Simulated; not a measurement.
**GaH10NOSi2Sn: a spread of methods and bases**

How do the results and run time of GaH10NOSi2Sn respond when the settings are drawn wide?

Computed with an electronic-structure code, Gaussian basis. Level: the settings change from run to run.

## (1) The molecule

The structure was relaxed beforehand with PBE0-D4 in a triple-zeta def2 set. Sn takes a core potential in def2 sets; no spin-orbit term is included.

SMILES `[NH2][Sn@@H]([GaH2])[Si@H](O)[SiH3]`, 16 atoms, charge 0, spin multiplicity 1.

Atoms are counted from 1 here; the program's logs count them from 0.

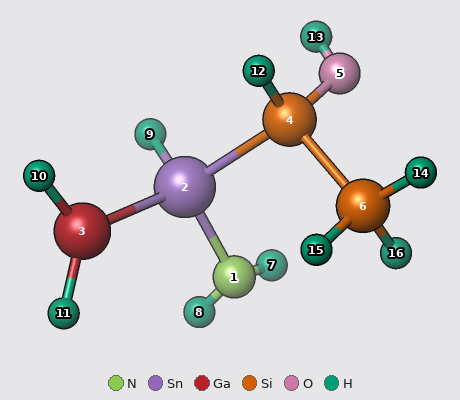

The geometry (nitrogen green, tin purple, gallium red, silicon orange, oxygen pink, hydrogen teal); atoms are numbered from 1 in the order of the file.

## (2) rPW86-PBE/ANO-RCC-VTZP

This run has D3(BJ) dispersion.

in.yaml

```yaml
crystal:
  periodic: [false, false, false]
  atoms:
    - {symbol: N, position_ang: [0.403719, -1.845411, 1.202015]}
    - {symbol: Sn, position_ang: [1.347726, -0.271642, 0.284443]}
    - {symbol: Ga, position_ang: [2.213993, -1.141257, -2.027589]}
    - {symbol: Si, position_ang: [-0.507598, 1.520623, 0.189148]}
    - {symbol: O, position_ang: [-0.702587, 2.331643, 1.625607]}
    - {symbol: Si, position_ang: [-2.512911, 0.417569, -0.282005]}
    - {symbol: H, position_ang: [0.111341, -1.630643, 2.147752]}
    - {symbol: H, position_ang: [0.978129, -2.677781, 1.250520]}
    - {symbol: H, position_ang: [2.658127, 0.320136, 1.252552]}
    - {symbol: H, position_ang: [2.844266, -0.143479, -3.067750]}
    - {symbol: H, position_ang: [2.097059, -2.663754, -2.405981]}
    - {symbol: H, position_ang: [-0.177295, 2.474294, -0.915050]}
    - {symbol: H, position_ang: [0.054005, 2.815552, 1.960809]}
    - {symbol: H, position_ang: [-3.631654, 1.371366, -0.516482]}
    - {symbol: H, position_ang: [-2.297166, -0.376447, -1.523696]}
    - {symbol: H, position_ang: [-2.879153, -0.500769, 0.825699]}
basis:
  gaussian: {orbitals: ANO-RCC-VTZP}
hamiltonian: {xc: {name: rPW86-PBE}, dispersion: d3bj}
```

Command:

```bash
$ dft run in.yaml --threads 2 --pin off --events-out ev --progress --plain --max-ram 20480MiB --backend cuda --devices 0, --max-vram 18GiB
```

What it wrote:

```text
Functional definition: rPW86-PBE
  name "rPW86-PBE"
  cite "Murray, Lee & Langreth, J. Chem. Theory Comput. 5, 2754 (2009) doi:10.1021/ct900365q"
  cite "Perdew, Burke & Ernzerhof, Phys. Rev. Lett. 77, 3865 (1996) doi:10.1103/PhysRevLett.77.3865"
  parent pbe
  exchange = rpw86_x
  correlation = pbe_c
2807 factors; their error is unknown
mean field evaluation 1: about -240530.5449 eV, gradient 1.1e2 eV
mean field evaluation 2: about -240338.2655 eV, gradient 2.6e2 eV
mean field evaluation 4: about -240549.4866 eV, gradient 3.0e1 eV
mean field evaluation 8: about -240551.4162 eV, gradient 7.7e-1 eV
mean field evaluation 16: about -240551.3509 eV, gradient 1.7e-3 eV
mean field -240551.35088992 eV, -8840.0990936426 hartree, gradient 5.8e-5 eV, S^2 0.000000; 0 other end points of the search recorded, 0 dependent functions left out
reference -240551.35112471 eV, -8840.0991022711 hartree; 67, 67 occupied and 312, 312 virtual orbitals, 2807 factors
Total energy: -240551.79585723 eV, -8840.1154458896 hartree
Relativity: scalar
```

Wall time 8 s (1 × H100 (card shared with other runs) with 2 threads of AMD EPYC 7R13, shared host); peak host memory 1.2 GiB.

## (3) B97M-V/def2-SVPD

in.yaml, as its differences from that of step 2:

```diff
@@ -20,3 +20,3 @@
 basis:
-  gaussian: {orbitals: ANO-RCC-VTZP}
-hamiltonian: {xc: {name: rPW86-PBE}, dispersion: d3bj}
+  gaussian: {orbitals: def2-SVPD}
+hamiltonian: {xc: {name: B97M-V}}
```

Command:

```bash
$ dft run in.yaml --threads 2 --pin off --events-out ev --progress --plain --max-ram 20480MiB --backend cpu
```

What it wrote:

```text
Functional definition: B97M-V
  name "B97M-V"
  cite "Mardirossian & Head-Gordon, J. Chem. Phys. 142, 074111 (2015) doi:10.1063/1.4907719"
  cite "Becke, J. Chem. Phys. 107, 8554 (1997) doi:10.1063/1.475007"
  cite "Vydrov & Van Voorhis, J. Chem. Phys. 133, 244103 (2010) doi:10.1063/1.3521275"
  # Of w^i u^j: cxij and so on, Table III.
  parameter cx00 = 1.000
  parameter cx01 = 1.308
  parameter cx02 = 1.901
  parameter cx10 = 0.416
  parameter cx11 = 3.070
  parameter css00 = 1.000
  parameter css02 = -1.855
  parameter css10 = -5.668
  parameter css32 = -20.497
  parameter css42 = -20.364
  parameter cos00 = 1.000
  parameter cos01 = 1.573
  parameter cos03 = -6.298
  parameter cos10 = 2.535
  parameter cos32 = -6.427
  parameter b = 6.0
  parameter c = 0.01
  gx(w, u) = cx00 + cx01*u + cx02*u^2 + (cx10 + cx11*u)*w
  gss(w, u) = css00 + css02*u^2 + css10*w + (css32*w^3 + css42*w^4)*u^2
  gos(w, u) = cos00 + cos01*u + cos03*u^3 + cos10*w + cos32*w^3*u^2
  exchange = spin_sum(e_x_unif_s*gx(b97_w, b97_u_x))
  correlation = spin_sum(e_c_pw_mod_same_spin*gss(b97_w, b97_u_same))
      + integral(e_c_pw_mod_opposite_spin*gos(b97_w_opposite, b97_u_opposite)) + vv10(b, c)
2224 factors; their error is unknown
mean field evaluation 1: about -77623.7735 eV, gradient 8.0e1 eV
mean field evaluation 2: about -77518.6009 eV, gradient 1.9e2 eV
mean field evaluation 4: about -77635.9181 eV, gradient 1.3e1 eV
mean field evaluation 8: about -77636.5002 eV, gradient 2.0e-1 eV
mean field evaluation 16: about -77636.4507 eV, gradient 6.0e-4 eV
mean field -77636.45074958 eV, -2853.0869411706 hartree, gradient 5.4e-5 eV, S^2 0.000000; 0 other end points of the search recorded, 0 dependent functions left out
reference -77636.45085657 eV, -2853.0869451024 hartree; 53, 53 occupied and 188, 188 virtual orbitals, 2224 factors
Total energy: -77636.45085657 eV, -2853.0869451024 hartree
```

Wall time 29 s (2 threads of AMD EPYC 7R13, shared host).

## (4) BLYP/def2-mTZVPP

Options: multiplicity 3, atoms shaken by 0.03 Å, the search for lower states set to off.

in.yaml

```yaml
crystal:
  periodic: [false, false, false]
  atoms:
    - {symbol: N, position_ang: [0.407640, -1.873369, 1.206903]}
    - {symbol: Sn, position_ang: [1.375316, -0.317054, 0.250426]}
    - {symbol: Ga, position_ang: [2.205217, -1.145866, -2.060380]}
    - {symbol: Si, position_ang: [-0.469882, 1.512713, 0.167989]}
    - {symbol: O, position_ang: [-0.687225, 2.337887, 1.648025]}
    - {symbol: Si, position_ang: [-2.521411, 0.417995, -0.280957]}
    - {symbol: H, position_ang: [0.132807, -1.660642, 2.124157]}
    - {symbol: H, position_ang: [0.918653, -2.641951, 1.236104]}
    - {symbol: H, position_ang: [2.664746, 0.277819, 1.203558]}
    - {symbol: H, position_ang: [2.850886, -0.186211, -3.004482]}
    - {symbol: H, position_ang: [2.145892, -2.732163, -2.365266]}
    - {symbol: H, position_ang: [-0.206134, 2.449629, -0.854435]}
    - {symbol: H, position_ang: [0.018073, 2.795655, 1.996585]}
    - {symbol: H, position_ang: [-3.614879, 1.365200, -0.525724]}
    - {symbol: H, position_ang: [-2.294460, -0.406265, -1.568322]}
    - {symbol: H, position_ang: [-2.916329, -0.511877, 0.843318]}
basis:
  gaussian: {orbitals: def2-mTZVPP}
magnetization: {spin_polarized: true, initial_magnetization: 2}
hamiltonian: {xc: {name: BLYP}}
scf: {lower_state_search: off}
```

Launched as before.

What it wrote:

```text
Functional definition: BLYP
  name "BLYP"
  cite "Becke, Phys. Rev. A 38, 3098 (1988) doi:10.1103/PhysRevA.38.3098"
  cite "Lee, Yang & Parr, Phys. Rev. B 37, 785 (1988) doi:10.1103/PhysRevB.37.785"
  parameter beta = 0.0042
  parameter a = 0.04918
  parameter b = 0.132
  parameter c = 0.2533
  parameter d = 0.349
  exchange = b88_x(beta = beta)
  correlation = lyp_c(a = a, b = b, c = c, d = d)
these checks for a lower state are left out or cut short: stability, starts, cluster_reference, orbital_swaps, neighbouring_geometries, increment
2125 factors; their error is unknown
mean field evaluation 1: about -77642.7176 eV, gradient 7.6e1 eV
mean field evaluation 2: about -77426.8823 eV, gradient 1.8e2 eV
mean field evaluation 4: about -77638.0524 eV, gradient 5.6e1 eV
mean field evaluation 8: about -77660.6298 eV, gradient 1.6e1 eV
mean field evaluation 16: about -77662.6787 eV, gradient 2.6e-6 eV
mean field -77662.67870626 eV, -2854.0508008009 hartree, gradient 4.9e-6 eV, S^2 2.002579; 0 other end points of the search recorded, 0 dependent functions left out
reference -77662.67922970 eV, -2854.0508200370 hartree; 54, 52 occupied and 170, 172 virtual orbitals, 2125 factors
Total energy: -77662.67922970 eV, -2854.0508200370 hartree
Checks for a lower state left out: stability, starts, cluster_reference, orbital_swaps, neighbouring_geometries, increment
```

Wall time 8 s (2 threads of AMD EPYC 7R13, shared host).

⟨S²⟩ 2.003.

## (5) BLYP/def2-mTZVP

in.yaml

```yaml
crystal:
  periodic: [false, false, false]
  atoms:
    - {symbol: N, position_ang: [0.403719, -1.845411, 1.202015]}
    - {symbol: Sn, position_ang: [1.347726, -0.271642, 0.284443]}
    - {symbol: Ga, position_ang: [2.213993, -1.141257, -2.027589]}
    - {symbol: Si, position_ang: [-0.507598, 1.520623, 0.189148]}
    - {symbol: O, position_ang: [-0.702587, 2.331643, 1.625607]}
    - {symbol: Si, position_ang: [-2.512911, 0.417569, -0.282005]}
    - {symbol: H, position_ang: [0.111341, -1.630643, 2.147752]}
    - {symbol: H, position_ang: [0.978129, -2.677781, 1.250520]}
    - {symbol: H, position_ang: [2.658127, 0.320136, 1.252552]}
    - {symbol: H, position_ang: [2.844266, -0.143479, -3.067750]}
    - {symbol: H, position_ang: [2.097059, -2.663754, -2.405981]}
    - {symbol: H, position_ang: [-0.177295, 2.474294, -0.915050]}
    - {symbol: H, position_ang: [0.054005, 2.815552, 1.960809]}
    - {symbol: H, position_ang: [-3.631654, 1.371366, -0.516482]}
    - {symbol: H, position_ang: [-2.297166, -0.376447, -1.523696]}
    - {symbol: H, position_ang: [-2.879153, -0.500769, 0.825699]}
basis:
  gaussian: {orbitals: def2-mTZVP}
hamiltonian: {xc: {name: BLYP}}
```

Same command.

What it wrote:

```text
Functional definition: BLYP
  name "BLYP"
  cite "Becke, Phys. Rev. A 38, 3098 (1988) doi:10.1103/PhysRevA.38.3098"
  cite "Lee, Yang & Parr, Phys. Rev. B 37, 785 (1988) doi:10.1103/PhysRevB.37.785"
  parameter beta = 0.0042
  parameter a = 0.04918
  parameter b = 0.132
  parameter c = 0.2533
  parameter d = 0.349
  exchange = b88_x(beta = beta)
  correlation = lyp_c(a = a, b = b, c = c, d = d)
1910 factors; their error is unknown
mean field evaluation 1: about -77645.1162 eV, gradient 1.1e2 eV
mean field evaluation 2: about -77461.4022 eV, gradient 2.5e2 eV
mean field evaluation 4: about -77663.5256 eV, gradient 2.8e1 eV
mean field evaluation 8: about -77665.6831 eV, gradient 5.8e-1 eV
mean field evaluation 16: about -77665.6421 eV, gradient 1.1e-3 eV
mean field -77665.64212110 eV, -2854.1597042874 hartree, gradient 3.7e-5 eV, S^2 0.000000; 0 other end points of the search recorded, 0 dependent functions left out
reference -77665.64265588 eV, -2854.1597239403 hartree; 53, 53 occupied and 136, 136 virtual orbitals, 1910 factors
Total energy: -77665.64265588 eV, -2854.1597239403 hartree
```

Run time: 4.4 s. Hardware: 2 threads of AMD EPYC 7R13, shared host.

## (6) B2GP-PLYP/def2-mTZVPP

Set apart from the defaults: unrestricted orbitals.

in.yaml, as its differences from that of step 5:

```diff
@@ -20,3 +20,4 @@
 basis:
-  gaussian: {orbitals: def2-mTZVP}
-hamiltonian: {xc: {name: BLYP}}
+  gaussian: {orbitals: def2-mTZVPP}
+magnetization: {spin_polarized: true, initial_magnetization: 0}
+hamiltonian: {xc: {name: B2GP-PLYP}}
```

Launched as before.

What it wrote:

```text
Functional definition: B2GP-PLYP
  name "B2GP-PLYP"
  cite "Karton, Tarnopolsky, Lamère, Schatz & Martin, J. Phys. Chem. A 112, 12868 (2008) doi:10.1021/jp801805p"
  cite "Becke, Phys. Rev. A 38, 3098 (1988) doi:10.1103/PhysRevA.38.3098"
  cite "Lee, Yang & Parr, Phys. Rev. B 37, 785 (1988) doi:10.1103/PhysRevB.37.785"
  parameter a = 0.65
  parameter c = 0.36
  exchange = (1 - a)*b88_x + a*exact_x
  correlation = (1 - c)*lyp_c + c*(mp2_os + mp2_ss)
2181 factors; integrals over basis functions are off by at most 1.4e-3 eV
mean field evaluation 1: about -77612.9966 eV, gradient 4.3e1 eV
mean field evaluation 2: about -77613.0244 eV, gradient 4.3e1 eV
mean field evaluation 4: about -77619.8865 eV, gradient 2.6e0 eV
mean field evaluation 8: about -77619.9352 eV, gradient 2.8e-1 eV
mean field evaluation 16: about -77619.9355 eV, gradient 1.7e-4 eV
mean field -77619.93545211 eV, -2852.4800151833 hartree, gradient 4.3e-6 eV, S^2 0.000000; 0 other end points of the search recorded, 0 dependent functions left out
25 core orbitals not correlated: weight in the atoms' cores, before any rotation towards them, 1.000 or more for the frozen orbitals, at most 0.000 for the correlated occupied ones
reference -77619.93563908 eV, -2852.4800220543 hartree; 28, 28 occupied and 171, 171 virtual orbitals, 2181 factors
second order -30.59755235 eV of doubles, -0.00000000 eV of singles
Total energy: -77630.95075793 eV, -2852.8848202055 hartree
```

Run time: 23 s. Hardware: 2 threads of AMD EPYC 7R13, shared host; peak memory 1.2 GiB.

⟨S²⟩ 0.000.

## (7) r2SCAN0/STO-3G

This run has unrestricted orbitals, finite nuclei, D3(BJ) with three-body dispersion.

in.yaml, as its differences from that of step 6:

```diff
@@ -20,4 +20,5 @@
 basis:
-  gaussian: {orbitals: def2-mTZVPP}
+  gaussian: {orbitals: STO-3G, nuclear_model: gaussian}
 magnetization: {spin_polarized: true, initial_magnetization: 0}
-hamiltonian: {xc: {name: B2GP-PLYP}}
+hamiltonian: {xc: {name: r2SCAN0}, dispersion: d3bjatm}
+output: {forces: true}
```

Same command.

What it wrote:

```text
Functional definition: r2SCAN0
  name "r2SCAN0"
  cite "Bursch, Neugebauer, Ehlert & Grimme, J. Chem. Phys. 156, 134105 (2022) doi:10.1063/5.0086040"
  cite "Furness, Kaplan, Ning, Perdew & Sun, J. Phys. Chem. Lett. 11, 8208 (2020) doi:10.1021/acs.jpclett.0c02405"
  cite "Furness, Kaplan, Ning, Perdew & Sun, J. Phys. Chem. Lett. 11, 9248 (2020) doi:10.1021/acs.jpclett.0c03077"
  parent r2scan
  parameter a = 0.25
  parameter k0 = 0.174
  parameter k1 = 0.065
  parameter a1 = 4.9479
  exchange = (1 - a)*r2scan_x(k0 = k0, k1 = k1, a1 = a1) + a*exact_x
  correlation = r2scan_c
1006 factors; integrals over basis functions are off by at most 6.0e-5 eV
mean field evaluation 1: about -232106.2032 eV, gradient 3.3e2 eV
mean field evaluation 2: about -232765.0673 eV, gradient 1.6e2 eV
mean field evaluation 4: about -232823.6395 eV, gradient 9.4e1 eV
mean field evaluation 8: about -233315.3203 eV, gradient 1.5e1 eV
mean field evaluation 16: about -233318.1425 eV, gradient 6.8e0 eV
mean field evaluation 32: about -233319.6349 eV, gradient 5.9e-2 eV
mean field evaluation 64: about -233319.5007 eV, gradient 2.1e0 eV
mean field evaluation 96: about -233319.5653 eV, gradient 1.7e0 eV
mean field evaluation 128: about -233319.6441 eV, gradient 8.0e-2 eV
mean field evaluation 160: about -233319.6349 eV, gradient 3.2e-5 eV
mean field evaluation 192: about -233319.6362 eV, gradient 2.8e-1 eV
mean field evaluation 224: about -233319.6216 eV, gradient 2.1e-1 eV
mean field -233319.64535895 eV, -8574.3388172055 hartree, gradient 2.1e-8 eV, S^2 0.868577; 14 other end points of the search recorded, 0 dependent functions left out
the calculation of the forces begins
reference -233319.64536780 eV, -8574.3388175307 hartree; 67, 67 occupied and 16, 16 virtual orbitals, 1006 factors
Total energy: -233319.81275364 eV, -8574.3449688472 hartree
Atom 0 at     0.403719    -1.845411     1.202015 Å, force     0.001433     1.702978    -2.235591 eV/Å
Atom 1 at     1.347726    -0.271642     0.284443 Å, force     0.297595    -0.258222     0.745330 eV/Å
Atom 2 at     2.213993    -1.141257    -2.027589 Å, force     0.227798    -0.195734    -0.553427 eV/Å
Atom 3 at    -0.507598     1.520623     0.189148 Å, force     0.204501    -0.875445    -1.886052 eV/Å
Atom 4 at    -0.702587     2.331643     1.625607 Å, force    -3.074529    -0.785953     0.501423 eV/Å
Atom 5 at    -2.512911     0.417569    -0.282005 Å, force     0.233747     0.221323    -0.052600 eV/Å
Atom 6 at     0.111341    -1.630643     2.147752 Å, force    -0.188195     0.182967     1.292014 eV/Å
Atom 7 at     0.978129    -2.677781     1.250520 Å, force     0.763251    -1.038987     0.311373 eV/Å
Atom 8 at     2.658127     0.320136     1.252552 Å, force    -0.968247    -0.498860    -0.845132 eV/Å
Atom 9 at     2.844266    -0.143479    -3.067750 Å, force    -0.690852    -1.252152     1.065065 eV/Å
Atom 10 at     2.097059    -2.663754    -2.405981 Å, force     0.185293     1.770323     0.272305 eV/Å
Atom 11 at    -0.177295     2.474294    -0.915050 Å, force    -0.270420    -0.619698     0.787042 eV/Å
Atom 12 at     0.054005     2.815552     1.960809 Å, force     2.426295     1.116483     0.250731 eV/Å
Atom 13 at    -3.631654     1.371366    -0.516482 Å, force     0.884173    -0.827405     0.192428 eV/Å
Atom 14 at    -2.297166    -0.376447    -1.523696 Å, force    -0.269348     0.640221     1.065732 eV/Å
Atom 15 at    -2.879153    -0.500769     0.825699 Å, force     0.237508     0.718160    -0.910642 eV/Å
Dipole moment:     0.267294     0.277353     0.314033 e Å
```

It took 7.6 min on 2 threads of AMD EPYC 7R13, shared host.

Largest force 3.213 eV/Å, dipole 2.39 D, ⟨S²⟩ 0.869. The spin excess of 0.87 shows a contaminated determinant.

## (8) PBE0-DH/def2-mTZVP

Options: atoms shaken by 0.03 Å, a grid of angular degree 47, finite nuclei.

in.yaml

```yaml
crystal:
  periodic: [false, false, false]
  atoms:
    - {symbol: N, position_ang: [0.449857, -1.923311, 1.195847]}
    - {symbol: Sn, position_ang: [1.322730, -0.283053, 0.317183]}
    - {symbol: Ga, position_ang: [2.229992, -1.110348, -2.091552]}
    - {symbol: Si, position_ang: [-0.523873, 1.512533, 0.141263]}
    - {symbol: O, position_ang: [-0.700487, 2.317566, 1.669464]}
    - {symbol: Si, position_ang: [-2.538886, 0.380399, -0.290591]}
    - {symbol: H, position_ang: [0.117967, -1.717944, 2.123819]}
    - {symbol: H, position_ang: [0.962547, -2.693971, 1.294390]}
    - {symbol: H, position_ang: [2.645249, 0.395212, 1.215754]}
    - {symbol: H, position_ang: [2.839627, -0.111474, -3.063601]}
    - {symbol: H, position_ang: [2.108593, -2.686554, -2.400657]}
    - {symbol: H, position_ang: [-0.186901, 2.453956, -0.911970]}
    - {symbol: H, position_ang: [0.067150, 2.763293, 1.938957]}
    - {symbol: H, position_ang: [-3.648631, 1.405003, -0.528962]}
    - {symbol: H, position_ang: [-2.309520, -0.309251, -1.517420]}
    - {symbol: H, position_ang: [-2.892043, -0.437503, 0.855093]}
basis:
  gaussian: {orbitals: def2-mTZVP, final_grid: {core_spheres: 20, valence_spheres: 16, degree: 47}, nuclear_model: gaussian}
hamiltonian: {xc: {name: PBE0-DH}}
output: {forces: true}
```

Launched as before.

What it wrote:

```text
Functional definition: PBE0-DH
  name "PBE0-DH"
  cite "Brémond & Adamo, J. Chem. Phys. 135, 024106 (2011) doi:10.1063/1.3604569"
  cite "Perdew, Burke & Ernzerhof, Phys. Rev. Lett. 77, 3865 (1996) doi:10.1103/PhysRevLett.77.3865"
  parameter a = 1/2
  parameter c = 1/8
  exchange = (1 - a)*pbe_x + a*exact_x
  correlation = (1 - c)*pbe_c + c*(mp2_os + mp2_ss)
1854 factors; integrals over basis functions are off by at most 1.0e-3 eV
mean field evaluation 1: about -77628.4858 eV, gradient 7.0e1 eV
mean field evaluation 2: about -77628.5519 eV, gradient 7.0e1 eV
mean field evaluation 4: about -77637.4238 eV, gradient 6.6e0 eV
mean field evaluation 8: about -77637.5658 eV, gradient 8.7e-1 eV
mean field evaluation 16: about -77637.5675 eV, gradient 3.8e-4 eV
mean field -77637.56745271 eV, -2853.1279792536 hartree, gradient 9.3e-6 eV, S^2 0.000000; 0 other end points of the search recorded, 0 dependent functions left out
25 core orbitals not correlated: weight in the atoms' cores, before any rotation towards them, 1.000 or more for the frozen orbitals, at most 0.000 for the correlated occupied ones
reference -77637.56748650 eV, -2853.1279804954 hartree; 28, 28 occupied and 136, 136 virtual orbitals, 1854 factors
second order -29.70042625 eV of doubles, -0.00000000 eV of singles
the calculation of the forces begins
Total energy: -77641.28003978 eV, -2853.2644143121 hartree
Atom 0 at     0.449857    -1.923311     1.195847 Å, force    -2.550940     4.005264    -0.220461 eV/Å
Atom 1 at     1.322730    -0.283053     0.317183 Å, force     0.293006    -0.250595    -0.719382 eV/Å
Atom 2 at     2.229992    -1.110348    -2.091552 Å, force    -0.525199    -0.866885     1.068820 eV/Å
Atom 3 at    -0.523873     1.512533     0.141263 Å, force    -0.457828    -0.147124     2.132759 eV/Å
Atom 4 at    -0.700487     2.317566     1.669464 Å, force    -1.427307    -1.565869    -2.088812 eV/Å
Atom 5 at    -2.538886     0.380399    -0.290591 Å, force    -0.294652     2.022156     0.473876 eV/Å
Atom 6 at     0.117967    -1.717944     2.123819 Å, force    -0.278219     0.199631     0.161954 eV/Å
Atom 7 at     0.962547    -2.693971     1.294390 Å, force     2.822040    -3.853114     0.090840 eV/Å
Atom 8 at     2.645249     0.395212     1.215754 Å, force    -0.076387    -0.092654     0.063963 eV/Å
Atom 9 at     2.839627    -0.111474    -3.063601 Å, force     0.298909     0.431248    -0.567822 eV/Å
Atom 10 at     2.108593    -2.686554    -2.400657 Å, force     0.082435     0.548865    -0.026001 eV/Å
Atom 11 at    -0.186901     2.453956    -0.911970 Å, force     0.151868     0.473434    -0.480533 eV/Å
Atom 12 at     0.067150     2.763293     1.938957 Å, force     1.569888     0.945936     0.625306 eV/Å
Atom 13 at    -3.648631     1.405003    -0.528962 Å, force     0.463940    -0.542834     0.114320 eV/Å
Atom 14 at    -2.309520    -0.309251    -1.517420 Å, force     0.062017    -0.822606    -0.911829 eV/Å
Atom 15 at    -2.892043    -0.437503     0.855093 Å, force    -0.133571    -0.484855     0.283002 eV/Å
Dipole moment:     0.352918     0.017449    -0.018438 e Å
```

It took 39 s on 2 threads of AMD EPYC 7R13, shared host.

Largest force 4.777 eV/Å, dipole 1.70 D.

[end of part 1 of 2]
